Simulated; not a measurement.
# C2H5FGeO: a few dozen steps of dynamics

What does C2H5FGeO do in its first 25 fs with a Langevin thermostat, with the temperature set to 300 K?

Method: r2SCAN/def2-SVP with D4 dispersion; program: unnamed code, Gaussian basis.

## Step 1: Structure used throughout

The geometry comes from an earlier relaxation with PBE0-D4/def2-TZVP; it is a stationary point, not always the lowest conformer.

SMILES `O/C(F)=[CH]\[GeH3]`, 10 atoms, charge 0, spin multiplicity 1.

Atoms are counted from 1 here; the program's logs count them from 0.

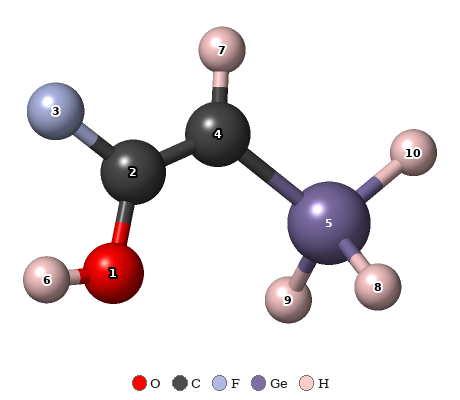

The structure; oxygen red, carbon dark grey, fluorine light blue, germanium purple, hydrogen pink; atoms are numbered from 1 in the order of the file.

## Step 2: The run

The input, in.yaml:

```yaml
crystal:
  periodic: [false, false, false]
  atoms:
    - {symbol: O, position_ang: [-1.247759, 0.826214, 1.041414]}
    - {symbol: C, position_ang: [0.058397, 0.572977, 1.134963]}
    - {symbol: F, position_ang: [0.563773, 1.050845, 2.279023]}
    - {symbol: C, position_ang: [0.790912, -0.063434, 0.236417]}
    - {symbol: Ge, position_ang: [0.045746, -0.744943, -1.406214]}
    - {symbol: H, position_ang: [-1.536808, 1.302506, 1.826735]}
    - {symbol: H, position_ang: [1.840475, -0.187169, 0.465497]}
    - {symbol: H, position_ang: [-1.055211, -1.781857, -1.125981]}
    - {symbol: H, position_ang: [-0.556605, 0.389233, -2.252730]}
    - {symbol: H, position_ang: [1.180280, -1.415571, -2.196223]}
basis:
  gaussian: {orbitals: def2-SVP}
hamiltonian: {xc: {name: r2SCAN}, dispersion: d4}
md: {timestep: 0.5 fs, n_steps: 50, ensemble: nvt_langevin, temperature: 300, initial_velocities: maxwell_boltzmann, friction: 0.01, seed: 983}
```

The run is started by

```bash
$ dft run in.yaml --threads 4 --pin off --events-out ev --progress --plain --max-ram 10444MiB
```

The program printed, cut to the lines that bear on the results:

```text
Functional definition: r2SCAN
  name "r2SCAN"
  cite "Furness, Kaplan, Ning, Perdew & Sun, J. Phys. Chem. Lett. 11, 8208 (2020) doi:10.1021/acs.jpclett.0c02405"
  cite "Furness, Kaplan, Ning, Perdew & Sun, J. Phys. Chem. Lett. 11, 9248 (2020) doi:10.1021/acs.jpclett.0c03077"
  parent r2scan
[...]
1248 factors; their error is unknown
[...]
mean field -63420.82867669 eV, -2330.6724656866 hartree, gradient 6.0e-5 eV, S^2 0.000000; 0 other end points of the search recorded, 0 dependent functions left out
[...]
reference -63420.82868617 eV, -2330.6724660350 hartree; 33, 33 occupied and 80, 80 virtual orbitals, 1248 factors
md step     0: t =     0.00 fs  T =   270.0 K  F+E_penalty+E_count = -63420.87529018 eV  E_kin = 0.349002 eV  (28 SCF iters)
[...]
md step    12: t =     6.00 fs  T =   131.9 K  F+E_penalty+E_count = -63420.67584671 eV  E_kin = 0.170474 eV  (31 SCF iters)
[...]
md step    24: t =    12.00 fs  T =   155.0 K  F+E_penalty+E_count = -63420.65954025 eV  E_kin = 0.200345 eV  (31 SCF iters)
[...]
md step    36: t =    18.00 fs  T =   152.7 K  F+E_penalty+E_count = -63420.69425359 eV  E_kin = 0.197364 eV  (30 SCF iters)
[...]
md step    48: t =    24.00 fs  T =   221.9 K  F+E_penalty+E_count = -63420.70765085 eV  E_kin = 0.286771 eV  (32 SCF iters)
[...]
md step    49: t =    24.50 fs  T =   212.8 K  F+E_penalty+E_count = -63420.68965071 eV  E_kin = 0.275085 eV  (32 SCF iters)
[...]
md step    50: t =    25.00 fs  T =   181.9 K  F+E_penalty+E_count = -63420.66588201 eV  E_kin = 0.235182 eV  (30 SCF iters)
Total energy: -63420.66589151 eV, -2330.6664834416 hartree
Atom 0 at    -1.262567     0.843863     1.004470 Å, force     0.599728    -0.038634     0.483641 eV/Å
Atom 1 at     0.051988     0.583493     1.148446 Å, force     1.555365    -1.244989    -1.389871 eV/Å
Atom 2 at     0.549493     1.157556     2.263500 Å, force    -0.156603    -0.295840    -0.320051 eV/Å
Atom 3 at     0.832661    -0.165862     0.265765 Å, force    -1.351137     1.352273     1.288742 eV/Å
Atom 4 at     0.024324    -0.750624    -1.391270 Å, force    -0.640510     1.217492    -0.320074 eV/Å
Atom 5 at    -1.582044     1.189848     1.862850 Å, force     0.071111    -0.097700    -0.457027 eV/Å
Atom 6 at     1.924104    -0.304830     0.415439 Å, force    -0.679312     0.307880     0.259633 eV/Å
Atom 7 at    -1.012072    -1.838877    -1.230336 Å, force    -0.255745    -0.396705     0.159905 eV/Å
Atom 8 at    -0.737172     0.465160    -2.091025 Å, force     0.361126    -0.559452     0.443852 eV/Å
Atom 9 at     1.053600    -1.182832    -2.404592 Å, force     0.495977    -0.244325    -0.148749 eV/Å
Dipole moment:    -0.132094     0.121015     0.352705 e Å
```

It took 3.1 min on 4 threads of Arm Neoverse N1, shared host.

## Step 3: The trajectory

Every 4 steps, with energies from the start:

```tsv
time (fs)	T (K)	potential (meV)	Ge5–H8 (Å)
0.0	270	0.0	1.538
2.0	210	85.3	1.588
4.0	112	203.4	1.614
6.0	132	199.4	1.596
8.0	184	154.7	1.544
10.0	167	186.8	1.484
12.0	155	215.8	1.463
14.0	236	124.7	1.490
16.0	215	122.8	1.547
18.0	153	181.0	1.589
20.0	150	192.4	1.607
22.0	182	174.0	1.592
24.0	222	167.6	1.540
```

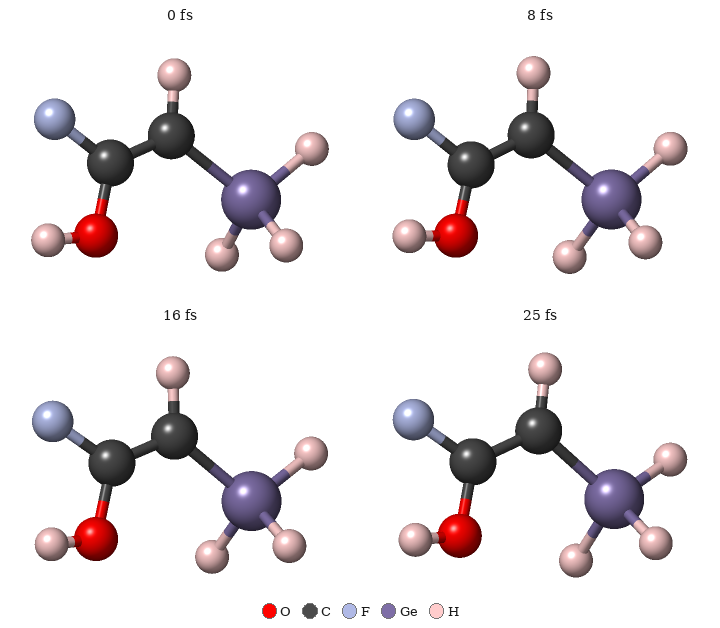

Four frames; sticks are those of the first frame.

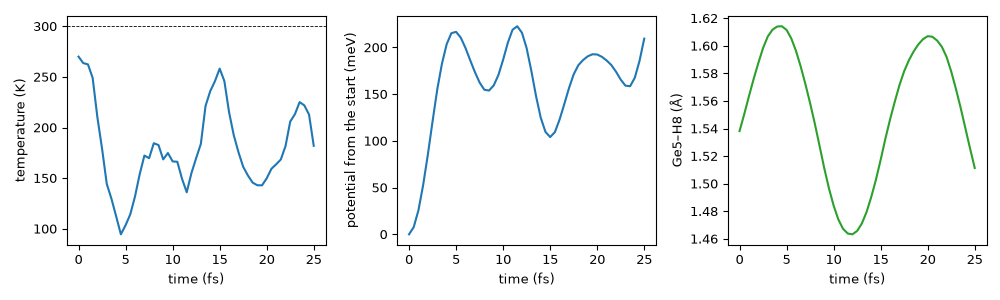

Temperature (the set value dashed), potential energy and the bond that swings most.

Positions (Å) and forces (eV/Å) at 25.0 fs:

```xyz
10

O    -1.263    0.844    1.004    0.600   -0.039    0.484
C     0.052    0.583    1.148    1.555   -1.245   -1.390
F     0.549    1.158    2.264   -0.157   -0.296   -0.320
C     0.833   -0.166    0.266   -1.351    1.352    1.289
Ge    0.024   -0.751   -1.391   -0.641    1.217   -0.320
H    -1.582    1.190    1.863    0.071   -0.098   -0.457
H     1.924   -0.305    0.415   -0.679    0.308    0.260
H    -1.012   -1.839   -1.230   -0.256   -0.397    0.160
H    -0.737    0.465   -2.091    0.361   -0.559    0.444
H     1.054   -1.183   -2.405    0.496   -0.244   -0.149
```

## Step 4: Results

```
                         quantity                          value
                           length             50 steps of 0.5 fs
temperature, first and last frame                     270, 182 K
         temperature, second half  mean 191 K, from 143 to 258 K
           swing of the potential                        223 meV
                  range of Ge5–H8               1.463 to 1.614 Å
```

From 270 K at the start the temperature swings between 95 and 270 K: with 10 atoms there is no steady value. Ge5–H8 swings most, by 0.15 Å; no bond breaks. A run of 25 fs gives no averages.
